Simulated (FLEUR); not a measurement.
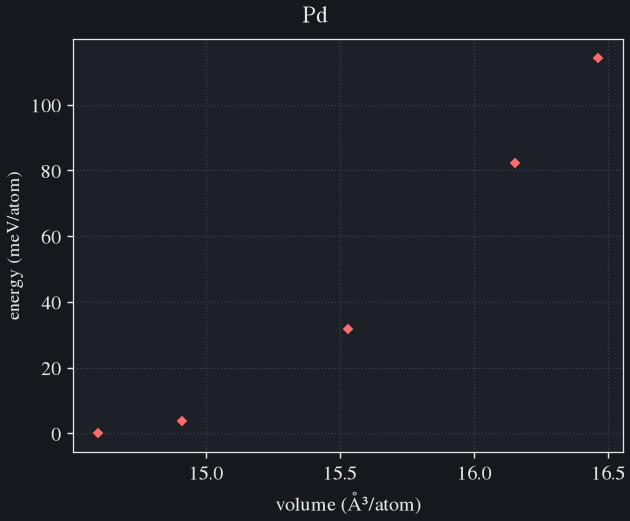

The figure shows the energy against volume for Pd, space group P6_3/mmc (No. 194).

The given structure:
```yaml
crystal:
  lattice:
    - [2.78367, 0.00000, 0.00000]
    - [-1.39183, 2.41072, 0.00000]
    - [0.00000, 0.00000, 4.62889]
  atoms:
    - { symbol: Pd, position: [0.33333, 0.66667, 0.25000] }
    - { symbol: Pd, position: [0.66667, 0.33333, 0.75000] }
```

Method: all-electron LAPW DFT, no spin polarisation; energies at scaled volumes of the given cell, shape and fractions fixed, counted from the fit's minimum, third-order Birch-Murnaghan fit (FLEUR MaX-R8.1 (later development tree)). Level: PBEsol.

- k mesh: 11×11×6
- occupations: Fermi–Dirac
- smearing width: 0.05 eV
- potentials: all electron
- program settings: basis FLAPW, kmax 4.15 1/bohr

The points at volume 15.22 Å³/atom and 15.84 Å³/atom are left out of the plot. What values does the calculation give there?

```csv
volume (Å³/atom),energy (meV/atom)
15.22,15
15.84,55
```

Note: the fit and the printed pressures don't fully agree, or the minimum lies near the end of the range; shape and atomic fractions are frozen while scaling, which makes layered, chain and framework solids too stiff.
